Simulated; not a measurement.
# Nb on the K site in KZnF₃: how the atoms around it move

Nb on the K site in KZnF₃, a crystal with space group Pm3̄m: neutral, in a supercell of 40 atoms. The atoms were relaxed with PBEsol.

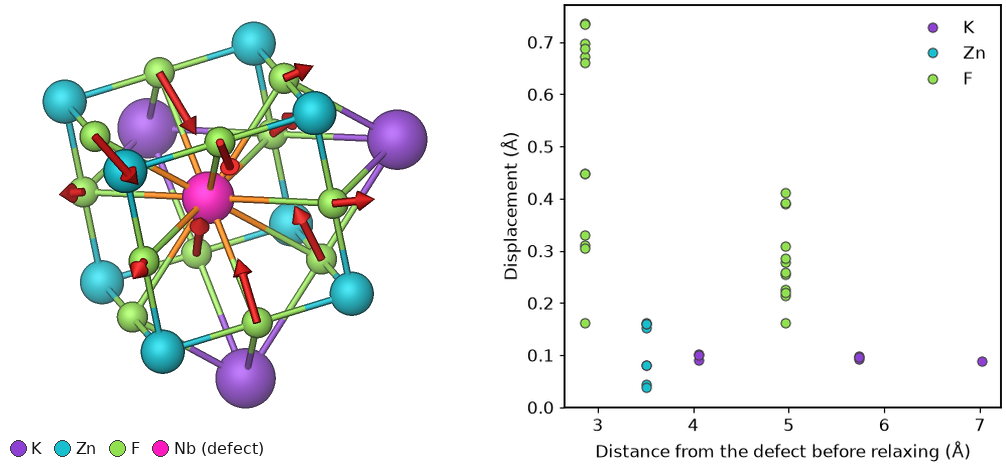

Left: the surroundings of the defect before relaxing, with arrows 2 times as long as the displacements. Right: how far each other atom moves.

The nearest neighbours of the Nb atom are twelve F. Some of them move toward it and others away: F from 2.87 Å to 2.18–3.24 Å. The largest displacement of another atom is 0.74 Å; beyond 4.1 Å, half the shortest distance between a defect and its periodic image, no atom moves by more than 0.42 Å.

Cost of the run (relaxation of atoms, PBEsol, K7NbZn8F24, 40 atoms, k-mesh 1×1×1, cutoff 420 eV): 88 s of wall time on 4 threads of Arm Neoverse V2, shared host.
